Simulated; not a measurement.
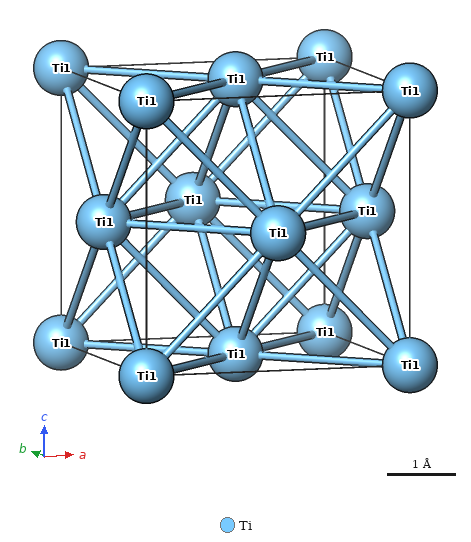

*The structure (ball-and-stick view of the cell 4 times as large as that of the calculation, set on its symmetry axes, seen slightly off an axis; atoms are numbered from 1 in the order of the input).*

**Single-point calculation, with input and output: Ti**

System: Ti (1 atom in the cell).
Method: DFT, PBE, paw_fr, spin-orbit coupling.

The structure derives from an entry of the Crystallography Open Database. Figures and captions count atoms from 1; the log counts them from 0 in places.

## Input file
```yaml
crystal:
  lattice:
    - [0.0, 2.0462648119, 2.0462648119]
    - [2.0462648119, 0.0, 2.0462648119]
    - [2.0462648119, 2.0462648119, 0.0]
  atoms:
    - { symbol: Ti, position: [0.0, 0.0, 0.0] }
basis:
  ecutwfc: 420
kpoints:
  mp_grid: { grid: [7, 7, 7] }
hamiltonian:
  xc: pbe
  pseudopotentials: { kind: paw_fr }
scf:
  occupations: { method: fermi_dirac, width: 0.15 }
  mixing: { algorithm: broyden, beta: 0.5, ndim: 16 }
output:
  forces: true
  eigenvalues: true
  stress: true
magnetization:
  noncollinear: true
  spin_orbit: true
```

Hardware: 1 thread of Intel Xeon @ 2.50GHz (Skylake/Cascade Lake), 32 GiB of memory available, shared host.

Command:
```bash
dft run input.yaml --threads 1 --pin off --max-ram 3072MiB --backend cpu --events-out ev --progress --plain --runs-dir out
```

## The program's output
```
Engine: dft, x86_64-unknown-linux-gnu
Pseudopotentials: kind: paw_fr
Pseudopotential: Ti, paw_fr, valence charge 12, recommended cutoff 420 eV (normal), Ti.paw#standard-fr
Functional definition: PBE
  parameter kappa = 0.804
  parameter beta = 0.06672455060314922
  exchange = pbe_x(kappa = kappa, mu = beta*pi^2/3)
  correlation = pbe_c(beta = beta)
non-collinear run that drives no moment, with spin-orbit: no starting moment large enough to seed its density (crystal.atoms[].spin), no starting occupations that ask for one, no magnetisation constraint and no magnetic field, so the semilocal B_xc is pinned to zero
Crystal: 1 atoms, lattice volume = 17.136 Å³
Basis set: ecut = 420 eV, 331 PW (Γ), exchange–correlation on 40×40×40 points (8 copies of the dense FFT grid, shifted against one another)
Bands: 20, of which v1, the nominal top of the filled ones, is band 12 counted from 1 (11 counted from 0)
Symmetry: 48 space group operations + 48 with time reversal
Magnetic group: BNS 225.117 (UNI 1619), of the structure as read, at distance tolerance 2.6e-5 Å
k-points: 20 of 343
Projection manifold: j_resolved (fully-relativistic pseudo-atomic orbitals)
Non-local potential: Ti, projectors of the file, l = 0: 3, l = 1: 4, l = 2: 6, l = 3: 2
PAW form: soft (Blöchl's): semilocal exchange-correlation on the pseudo side does not see the compensation charge
PAW one-centre angular grid: Ti, 590 points (default); XC on 96 Gauss nodes
Initial density: superposition of atomic densities (chi_scale 0.1, normalization cell)
Initial wavefunctions: pseudopotential atomic-orbital guess
Functional: x = pbe(κ = 0.804, μ = 0.2195149727645171), c = pbe(β = 0.06672455060314922)
SCF iter   1: F=—  HF=-2499.905748 eV  |F-HF|=—  |Δ(HF+E_count)|=         —  Δρ=5.33e-2  dr2=5.10e-1  dr2_m=0.00e0 (ungated)  ethr=3.10e-3  |M|=0.00e0 ∫|m|=0.00e0 μB  |m|>n=0.0e0 m-floor=0.0e0 τ_xc=0.0e0  β_m=0.50  ⟨swp⟩=7.8  Hψ=1137  notcnv=0
preconditioner: auto → none  [metal: Δε(μ)=0.021 eV  Ē_g=4.559 eV  σ=0.150 eV  W_gap=0.03  n_scr=0 (ndim 16)  ℏωp=17.9 eV  f_vac=0.000  D(μ)=1.56/eV (n_scr^D=14)]
SCF iter   2: F=—  HF=-2499.750973 eV  |F-HF|=—  |Δ(HF+E_count)|=   1.55e-1  Δρ=1.86e-2  dr2=3.29e-2  dr2_m=0.00e0 (ungated)  ethr=3.10e-3  |M|=0.00e0 ∫|m|=0.00e0 μB  |m|>n=0.0e0 m-floor=0.0e0 τ_xc=0.0e0  β_m=0.50  ⟨swp⟩=2.7  Hψ=469  notcnv=0  κ⁻¹=1.0e0(r=1)
SCF iter   3: F=—  HF=-2499.739901 eV  |F-HF|=—  |Δ(HF+E_count)|=   1.11e-2  Δρ=5.73e-3  dr2=2.50e-3  dr2_m=0.00e0 (ungated)  ethr=2.74e-4  |M|=0.00e0 ∫|m|=0.00e0 μB  |m|>n=0.0e0 m-floor=0.0e0 τ_xc=0.0e0  β_m=0.50  ⟨swp⟩=2.1  Hψ=370  notcnv=0  κ⁻¹=3.5e-3(r=2)
SCF iter   4: F=—  HF=-2499.740262 eV  |F-HF|=—  |Δ(HF+E_count)|=   3.60e-4  Δρ=7.60e-4  dr2=8.23e-5  dr2_m=0.00e0 (ungated)  ethr=2.09e-5  |M|=0.00e0 ∫|m|=0.00e0 μB  |m|>n=0.0e0 m-floor=0.0e0 τ_xc=0.0e0  β_m=0.50  ⟨swp⟩=1.9  Hψ=235  notcnv=0  κ⁻¹=9.6e-6(r=3)
SCF iter   5: F=—  HF=-2499.740255 eV  |F-HF|=—  |Δ(HF+E_count)|=   6.40e-6  Δρ=3.87e-4  dr2=2.52e-5  dr2_m=0.00e0 (ungated)  ethr=6.86e-7  |M|=0.00e0 ∫|m|=0.00e0 μB  |m|>n=0.0e0 m-floor=0.0e0 τ_xc=0.0e0  β_m=0.50  ⟨swp⟩=3.0  Hψ=371  notcnv=0  κ⁻¹=2.3e-7(r=4)
SCF iter   6: F=—  HF=-2499.740247 eV  |F-HF|=—  |Δ(HF+E_count)|=   8.14e-6  Δρ=1.11e-4  dr2=2.07e-6  dr2_m=0.00e0 (ungated)  ethr=2.10e-7  |M|=0.00e0 ∫|m|=0.00e0 μB  |m|>n=0.0e0 m-floor=0.0e0 τ_xc=0.0e0  β_m=0.50  ⟨swp⟩=2.2  Hψ=329  notcnv=0  κ⁻¹=1.7e-8(r=5)
SCF iter   7: F=-2499.740246 eV  HF=-2499.740246 eV  |F-HF|=1.47e-9  |Δ(HF+E_count)|=   6.65e-7  Δρ=3.31e-6  dr2=1.81e-9  dr2_m=0.00e0 (ungated)  ethr=8.33e-10  |M|=0.00e0 ∫|m|=0.00e0 μB  |m|>n=0.0e0 m-floor=0.0e0 τ_xc=0.0e0  ⟨swp⟩=2.2  Hψ=764  notcnv=0
SCF 1 converged in 7 iterations: F = -2499.740246 eV  dr2 = 1.81e-9
  greatest PAW one-centre occupation: 0.999 electrons in one spin orbital (limit 2), on the Ti atom at site 0 (counted from 0), in its partial waves of l = 0
```

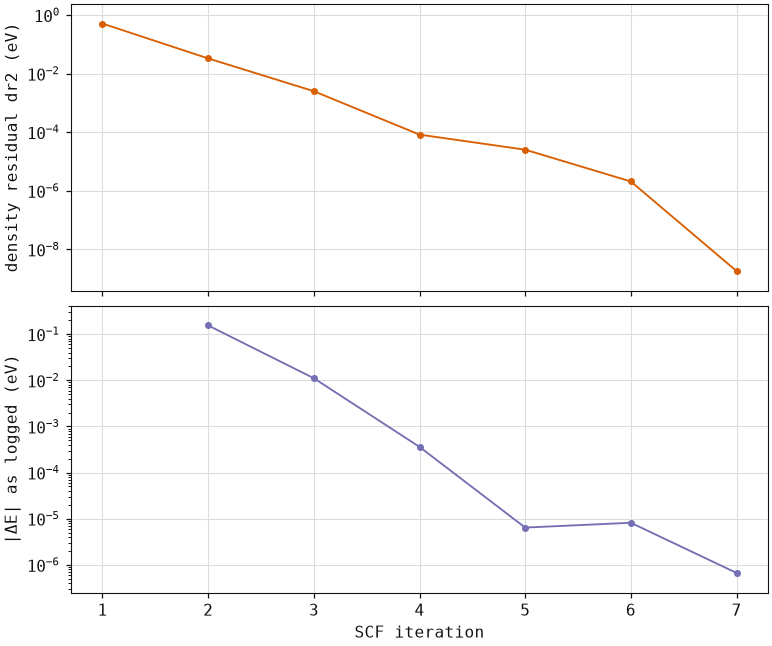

*Convergence of the self-consistent field: density residual dr2 and size of the energy change against the SCF iteration.*

The residual falls at every step.

```
SCF converged after 7 iterations
Stability not checked: this state was not tested for a lower state beside it, because the mixer in use, unlike msr1, does not test its closes by its own steps (another_mixer; see scf.mixing.algorithm and scf.lower_state_search)
Magnetization: |M| = 0.0000 μB,  M = (+0.0000, +0.0000, +0.0000) μB
Absolute magnetization: 0.0000 μB (∫|m|)
  site 0: m = (+0.0000, +0.0000, +0.0000) μB, |m| = 0.0000 μB  (R = 1.19 Å)
Free energy (F): -2499.740246 eV
Harris-Foulkes:  -2499.740246 eV  (|F-HF|=1.47e-9)
Internal energy: -2499.616497 eV  (E = F + TS)
E sigma→0 (E₀):  -2499.678372 eV
Entropy (-TS):   -0.123750 eV (-123.750 meV/atom)
Fermi energy:    13.469917 eV
--- Per-component energies (eV) ---
  E_band       = -154.256988
  E_kinetic    = 272.939689
  E_local      = -805.613314  (includes V_loc(G=0)·N_el)
  E_nonlocal   = 8.220669
  E_hartree    = 331.673451
  E_xc         = -97.559362
  E_vxc        = -122.064568  (∫ρ·V_xc dr)
  E_paw        = -1047.778998  (= ΣΔE_a)
  E_vpaw       = -171.088045  (= ΣTr[D̂ρ^β])
  E_aug_tail   = 0.000100  (compensation charges beyond the density's cutoff)
  E_ewald      = -1161.498732
  E_smearing   = -0.123750  (= −TS)
  E_closure    = 0.000000  (closes the sum)
  Σ components = -2499.740246   (vs F -2499.740246, Δ=0.00e0)
--- Forces (eV/Å), atoms counted from 1 ---
  atom   1  Ti    -0.00000000     0.00000000     0.00000000
  max |Σ_I F_I| component: 5.72e-30 eV/Å
--- Stress (GPa, compression-positive) ---
        2.199787       0.000000       0.000000
        0.000000       2.199787       0.000000
        0.000000       0.000000       2.199787
  P = ⅓ Tr σ = 2.1998 GPa (21.998 kbar)
--- Band table (eV; the first three rows and the last of 20) ---
  k-point 0: bands = ["-43.1487", "-43.1487", "-19.4596", "-19.4596", "-18.7896", "-18.7896", "-18.7896", "-18.7896", "7.3771", "7.3771", "14.3641", "14.3641", "14.3641", "14.3641", "14.3914", "14.3914", "16.0422", "16.0422", "16.0422", "16.0422"]
  k-point 1: bands = ["-43.1244", "-43.1244", "-19.5191", "-19.5191", "-18.8833", "-18.8833", "-18.8069", "-18.8069", "8.0246", "8.0246", "14.0035", "14.0035", "14.5584", "14.5584", "14.5858", "14.5858", "15.9326", "15.9326", "15.9432", "15.9432"]
  k-point 2: bands = ["-43.0694", "-43.0694", "-19.6883", "-19.6883", "-19.0505", "-19.0505", "-18.8457", "-18.8457", "9.6065", "9.6065", "13.4790", "13.4790", "14.5612", "14.5612", "14.5972", "14.5972", "16.2718", "16.2718", "16.2943", "16.2943"]
  k-point 19: bands = ["-42.9790", "-42.9790", "-19.8429", "-19.8429", "-19.2585", "-19.2585", "-19.0782", "-19.0782", "12.0007", "12.0007", "12.6440", "12.6440", "13.4798", "13.4798", "15.7373", "15.7373", "17.1683", "17.1683", "21.3046", "21.3046"]
```

## Key numbers

- outcome: converged
- space group (tolerance 0.01 Å): Fm-3m (225)
- electrons treated: 12
- free energy: −2499.7402 eV
- Fermi energy: 13.470 eV
- gap on the k-point mesh: none (metallic)
- net moment of the cell: 0.00 μB
- integrated absolute moment: 0.00 μB
- pressure: 2.20 GPa
- largest force (length of the vector): under 0.001 eV/Å
- wall time: 1.9 s
- peak memory: 0.41 GiB

These settings are looser than, or depart from, a standard set-up, so the numbers are not reference values for this system. Results for this metal are sensitive to the k-point mesh.
